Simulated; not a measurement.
## WSe2: single-point calculation

System: WSe2 (P-6m2, 9 atoms in the cell).
Method: DFT r2SCAN, scalar-relativistic, plane waves, PAW, no spin polarisation.

The structure derives from a Materials Project entry.

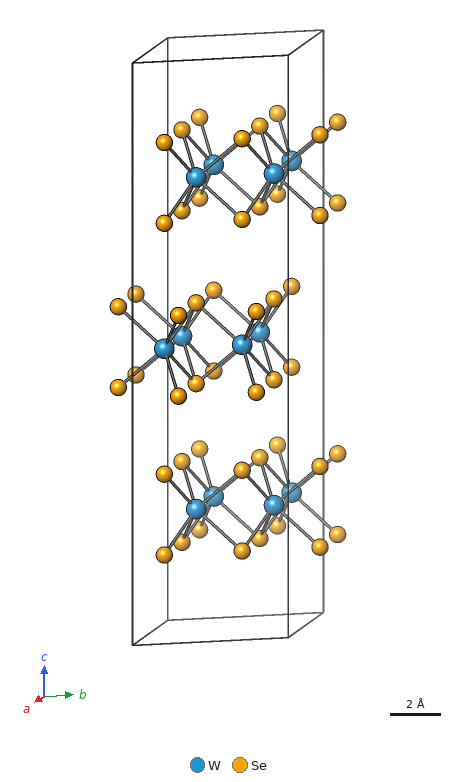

Fig. 1: The structure as given in the input (ball-and-stick view of the 2 × 2 repeat of the cell, with the vacuum cut short, seen slightly off an axis; bonded neighbours outside the cell are drawn too). An atom can appear more than once, as a periodic image. Near neighbours in the periodic cell (some may lie outside the picture): W has 6 Se at 2.54 Å; Se has 3 W at 2.54 Å.

Input file
```yaml
crystal:
  lattice:
    - [3.3181158941, 0.0, 0.0]
    - [-1.659057947, 2.873572657, 0.0]
    - [0.0, 0.0, 29.73944741]
  atoms:
    - { symbol: W, position: [0.66666667, 0.33333333, 0.0] }
    - { symbol: W, position: [0.33333333, 0.66666667, 0.77044744] }
    - { symbol: W, position: [0.33333333, 0.66666667, 0.22955256] }
    - { symbol: Se, position: [0.33333333, 0.66666667, 0.05592511] }
    - { symbol: Se, position: [0.66666667, 0.33333333, 0.82636702] }
    - { symbol: Se, position: [0.66666667, 0.33333333, 0.28544604] }
    - { symbol: Se, position: [0.33333333, 0.66666667, 0.94407489] }
    - { symbol: Se, position: [0.66666667, 0.33333333, 0.71455396] }
    - { symbol: Se, position: [0.66666667, 0.33333333, 0.17363298] }
basis:
  ecutwfc: 500
kpoints:
  mp_grid: { grid: [6, 6, 1] }
hamiltonian:
  xc: r2scan
scf:
  occupations: { method: gaussian, width: 0.1 }
output:
  forces: true
  stress: true
  eigenvalues: true
```

Machine: 2 threads of Arm Neoverse V1, 24 GiB of memory available, shared host.

Launched with:
```bash
dft run input.yaml --threads 2 --pin off --max-ram 5120MiB --backend cpu --events-out ev --progress --plain --runs-dir out
```

Log
```
Engine: dft, aarch64-unknown-linux-gnu
Pseudopotentials: kind: paw
Pseudopotential: W, paw, valence charge 14, recommended cutoff 500 eV (meta_gga), W.paw
Pseudopotential: Se, paw, valence charge 16, recommended cutoff 500 eV (meta_gga), Se.paw
Functional definition: r2SCAN
  parameter k0 = 0.174
  parameter k1 = 0.065
  parameter a1 = 4.9479
  exchange = r2scan_x(k0 = k0, k1 = k1, a1 = a1)
  correlation = r2scan_c
Crystal: 9 atoms, lattice volume = 283.561 Å³
Basis set: ecut = 500 eV, 7129 PW (Γ), exchange–correlation on 100×100×900 points (64 copies of the dense FFT grid, shifted against one another)
Bands: 83, of which v1, the nominal top of the filled ones, is band 69 counted from 1 (68 counted from 0)
Symmetry: 12 space group operations
Space group: P-6m2 (ITA 187), of the structure as read, at distance tolerance 6.6e-5 Å
k-points: 7 of 36 (time reversal used)
Non-local potential: W, projectors of the file, l = 0: 3, l = 1: 2, l = 2: 2, l = 3: 1
Non-local potential: Se, projectors of the file, l = 0: 2, l = 1: 2, l = 2: 3, l = 3: 1
PAW form: soft (Blöchl's): semilocal exchange-correlation on the pseudo side does not see the compensation charge
PAW frozen core: W, regenerated for the run's functional (the file was generated under x = pbe(κ = 0.804, μ = 0.2195149727645171), c = pbe(β = 0.06672455060314922))
PAW frozen core: Se, regenerated for the run's functional (the file was generated under x = pbe(κ = 0.804, μ = 0.2195149727645171), c = pbe(β = 0.06672455060314922))
PAW one-centre angular grid: W, 590 points (default); XC on 160 Gauss nodes
PAW one-centre angular grid: Se, 590 points (default); XC on 160 Gauss nodes
Initial density: superposition of atomic densities (neutral atoms: chi_scale 0, normalization atom), corrected by the library's trained network
Initial wavefunctions: pseudopotential atomic-orbital guess
Functional: x = r2scan, c = r2scan; τ floored in thin density (d = 2e-4 eV/Å³)
SCF iter   1: F=—  HF=-64065.932161 eV  |F-HF|=—  |Δ(HF+E_count)|=         —  Δρ=4.60e-3  dr2=6.95e-2  dr2_τ=1.30e-1  ethr=1.77e-3  ⟨swp⟩=7.3  Hψ=2221  notcnv=0
preconditioner: auto → Resta (q_TF=auto, 2.420 Å⁻¹)  ε∞=4.2  [insulator: Δε(μ)=1.453 eV  Ē_g=9.113 eV  σ=0.100 eV  W_gap=1.00  n_scr=76 (ndim 8)  ℏωp=16.2 eV  f_vac=0.353  D(μ)=0.00/eV (n_scr^D=0)  ε∞_Penn≈4.2  vacuum switching on, ρ_ref=6.0e-3 e/Å³]
SCF iter   2: F=—  HF=-64066.103710 eV  |F-HF|=—  |Δ(HF+E_count)|=   1.72e-1  Δρ=2.99e-3  dr2=1.59e-2  dr2_τ=1.72e-3  ethr=5.04e-5  ⟨swp⟩=3.9  Hψ=1537  notcnv=0  defer=38
SCF iter   3: F=—  HF=-64066.113625 eV  |F-HF|=—  |Δ(HF+E_count)|=   9.92e-3  Δρ=1.65e-3  dr2=5.10e-3  dr2_τ=3.22e-4  ethr=1.15e-5  ⟨swp⟩=2.0  Hψ=672  notcnv=0  defer=24
automatic band count: iteration 3 solves 81 bands in place of 83: the levels show a gap, and the empty bands left out lie too high to hold charge; the band table lists the bands solved (type scf.n_extra_bands for more)
SCF iter   4: F=—  HF=-64066.118301 eV  |F-HF|=—  |Δ(HF+E_count)|=   4.68e-3  Δρ=3.97e-4  dr2=1.05e-3  dr2_τ=5.32e-5  ethr=3.69e-6  ⟨swp⟩=2.4  Hψ=778  notcnv=0  defer=24
SCF iter   5: F=—  HF=-64066.118371 eV  |F-HF|=—  |Δ(HF+E_count)|=   6.98e-5  Δρ=1.31e-4  dr2=1.03e-4  dr2_τ=6.97e-6  ethr=7.61e-7  ⟨swp⟩=2.1  Hψ=985  notcnv=0  defer=24
SCF iter   6: F=—  HF=-64066.118390 eV  |F-HF|=—  |Δ(HF+E_count)|=   1.91e-5  Δρ=5.16e-5  dr2=7.19e-6  dr2_τ=1.05e-6  ethr=7.50e-8  ⟨swp⟩=2.4  Hψ=702  notcnv=0  defer=24
SCF iter   7: F=—  HF=-64066.118383 eV  |F-HF|=—  |Δ(HF+E_count)|=   6.87e-6  Δρ=1.95e-5  dr2=1.80e-6  dr2_τ=4.70e-8  ethr=5.21e-9  ⟨swp⟩=2.3  Hψ=1005  notcnv=0  defer=24
SCF iter   8: F=—  HF=-64066.118386 eV  |F-HF|=—  |Δ(HF+E_count)|=   2.58e-6  Δρ=4.96e-6  dr2=1.71e-7  dr2_τ=2.94e-9  ethr=1.31e-9  ⟨swp⟩=2.7  Hψ=752  notcnv=0  defer=24
SCF iter   9: F=-64066.118386 eV  HF=-64066.118386 eV  |F-HF|=2.54e-8  |Δ(HF+E_count)|=   3.34e-7  Δρ=2.73e-6  dr2=5.05e-8  dr2_τ=3.10e-9  ethr=7.25e-11  ⟨swp⟩=11.4  Hψ=2448  notcnv=0
SCF 1 converged in 9 iterations: F = -64066.118386 eV  dr2 = 5.05e-8
  greatest PAW one-centre occupation: 1.000 electrons in one spin orbital (limit 2), on the Se atom at site 7 (counted from 0), in its partial waves of l = 2
SCF converged after 9 iterations
Free energy (F): -64066.118386 eV
Harris-Foulkes:  -64066.118386 eV  (|F-HF|=2.54e-8)
Internal energy: -64066.118386 eV  (E = F + TS)
E sigma→0 (E₀):  -64066.118386 eV
Fermi energy:    6.986901 eV
--- Per-component energies (eV) ---
  E_band       = -3524.105752
  E_kinetic    = 2068.640623
  E_local      = -115779.663623  (includes V_loc(G=0)·N_el)
  E_nonlocal   = -3564.787750
  E_hartree    = 57128.991622
  E_xc         = -1338.380951
  E_vxc        = -1416.397969  (∫ρ·V_xc dr)
  E_paw        = -37331.273310  (= ΣΔE_a)
  E_vpaw       = 838.573285  (= ΣTr[D̂ρ^β])
  E_aug_tail   = -0.001454  (compensation charges beyond the density's cutoff)
  E_vtau       = 71.579259  (kinetic-family band-sum trace: ∫τ·v_τ [+ j·A + Jᵃ·Aᵃ] dr)
  E_ewald      = 34762.708925
  E_core_change = -12.352468  (= ΣΔE_core)
  E_smearing   = -0.000000  (= −TS)
  E_closure    = -0.000000  (closes the sum)
  Σ components = -64066.118386   (vs F -64066.118386, Δ=0.00e0)
--- Forces (eV/Å), atoms counted from 1 ---
  atom   1  W      0.00000000     0.00000000    -0.00000000
  atom   2  W     -0.00000000     0.00000000    -0.00785914
  atom   3  W     -0.00000000     0.00000000     0.00785914
  atom   4  Se    -0.00000000     0.00000000    -0.04718167
  atom   5  Se     0.00000000     0.00000000    -0.04248322
  atom   6  Se     0.00000000     0.00000000    -0.04547568
  atom   7  Se    -0.00000000     0.00000000     0.04718167
  atom   8  Se     0.00000000     0.00000000     0.04547568
  atom   9  Se     0.00000000     0.00000000     0.04248322
  max |Σ_I F_I| component: 3.47e-17 eV/Å
--- Stress (GPa, compression-positive) ---
       -0.234961      -0.000000      -0.000000
        0.000000      -0.234961       0.000000
       -0.000000       0.000000      -0.216240
  P = ⅓ Tr σ = -0.2287 GPa (-2.287 kbar)
--- Band table (eV; the first three rows and the last of 7) ---
  k-point 0: bands = ["-69.8234", "-69.8221", "-69.8221", "-42.2807", "-42.2807", "-42.2799", "-42.2799", "-42.2783", "-42.2783", "-42.2783", "-42.2783", "-42.2748", "-42.2748", "-42.2748", "-42.2748", "-42.2488", "-42.2488", "-42.2474", "-42.2474", "-42.2462", "-42.2462", "-42.2462", "-42.2462", "-42.2406", "-42.2406", "-42.2406", "-42.2406", "-42.2347", "-42.2321", "-42.2316", "-42.2316", "-42.2249", "-42.2249", "-33.4478", "-33.4462", "-33.4462", "-33.3403", "-33.3403", "-33.3393", "-33.3393", "-33.3393", "-33.3393", "-9.3141", "-9.2701", "-9.2272", "-7.9925", "-7.9130", "-7.8412", "-0.5599", "-0.3162", "-0.0596", "3.2878", "3.5598", "3.5598", "3.5627", "3.5627", "3.5658", "3.5658", "3.8498", "4.5082", "4.7164", "4.7164", "4.7261", "4.7261", "4.7347", "4.7347", "5.6266", "5.9906", "6.2484", "9.1640", "9.1640", "9.1751", "9.1751", "9.1841", "9.1841", "9.3160", "9.3160", "9.3563", "9.3563", "9.3871", "9.3871"]
  k-point 1: bands = ["-69.8208", "-69.8195", "-69.8195", "-42.2804", "-42.2802", "-42.2795", "-42.2788", "-42.2782", "-42.2782", "-42.2771", "-42.2771", "-42.2748", "-42.2748", "-42.2736", "-42.2736", "-42.2490", "-42.2490", "-42.2481", "-42.2475", "-42.2465", "-42.2465", "-42.2463", "-42.2463", "-42.2411", "-42.2411", "-42.2407", "-42.2407", "-42.2342", "-42.2315", "-42.2311", "-42.2311", "-42.2243", "-42.2243", "-33.4355", "-33.4339", "-33.4339", "-33.3984", "-33.3974", "-33.3974", "-33.3538", "-33.3527", "-33.3527", "-8.9034", "-8.8604", "-8.8183", "-7.7848", "-7.7133", "-7.6495", "-0.0512", "0.1865", "0.4418", "2.4831", "2.4943", "2.5062", "2.7324", "3.0429", "3.2751", "3.9327", "3.9406", "3.9487", "4.1161", "4.1295", "4.1412", "4.5207", "4.6768", "4.9463", "5.4932", "5.6500", "5.7393", "8.2823", "8.4463", "8.6459", "8.7970", "8.8575", "8.9083", "8.9393", "8.9543", "9.0249", "9.7481", "9.7891", "9.8209"]
  k-point 2: bands = ["-69.8157", "-69.8144", "-69.8144", "-42.2807", "-42.2799", "-42.2783", "-42.2783", "-42.2772", "-42.2766", "-42.2749", "-42.2749", "-42.2748", "-42.2748", "-42.2714", "-42.2714", "-42.2495", "-42.2495", "-42.2494", "-42.2477", "-42.2474", "-42.2474", "-42.2467", "-42.2467", "-42.2420", "-42.2420", "-42.2410", "-42.2410", "-42.2331", "-42.2303", "-42.2300", "-42.2300", "-42.2232", "-42.2232", "-33.5128", "-33.5117", "-33.5117", "-33.4109", "-33.4092", "-33.4092", "-33.3805", "-33.3794", "-33.3794", "-7.9193", "-7.8837", "-7.8490", "-7.2978", "-7.2501", "-7.2095", "0.3581", "0.4330", "0.5008", "1.2637", "1.3607", "1.5588", "1.5826", "1.7278", "1.7514", "3.2483", "3.2648", "3.2803", "3.9139", "4.0735", "4.2473", "4.6602", "4.6875", "4.7122", "4.8235", "4.8843", "4.9279", "8.2402", "8.4358", "8.4630", "8.4970", "8.5282", "8.6616", "9.4120", "9.6805", "9.9702", "10.4248", "10.5164", "10.5968"]
  k-point 6: bands = ["-69.8119", "-69.8106", "-69.8106", "-42.2790", "-42.2775", "-42.2773", "-42.2771", "-42.2763", "-42.2763", "-42.2753", "-42.2753", "-42.2725", "-42.2725", "-42.2718", "-42.2718", "-42.2509", "-42.2497", "-42.2486", "-42.2486", "-42.2480", "-42.2480", "-42.2472", "-42.2472", "-42.2421", "-42.2421", "-42.2417", "-42.2417", "-42.2325", "-42.2295", "-42.2293", "-42.2293", "-42.2224", "-42.2224", "-33.5131", "-33.5121", "-33.5120", "-33.4861", "-33.4850", "-33.4850", "-33.3924", "-33.3907", "-33.3907", "-6.9663", "-6.9630", "-6.9629", "-6.8115", "-6.8073", "-6.8073", "0.5172", "0.5540", "0.5893", "0.6381", "0.6463", "0.6495", "1.5427", "1.5978", "1.6459", "2.1151", "2.1158", "2.1679", "2.6526", "2.6914", "2.7289", "3.6425", "3.6622", "3.6761", "6.0479", "6.0973", "6.1441", "7.7380", "7.7386", "7.7386", "8.8877", "9.1737", "9.4619", "9.7489", "9.7663", "9.7928", "11.1825", "11.2143", "11.2877"]
```

Results in brief

| quantity | value |
| --- | --- |
| outcome | converged |
| space group (tolerance 0.01 Å) | P-6m2 (187) |
| electrons treated | 138 |
| free energy | −64066.1184 eV |
| Fermi energy | 6.987 eV |
| gap on the k-point mesh | 1.49 eV |
| pressure | −0.23 GPa |
| largest force (length of the vector) | 0.047 eV/Å |
| wall time | 19 s (CPU time 37 s) |
| peak memory | 1.1 GiB |

Spin–orbit coupling is left out, which matters for W.
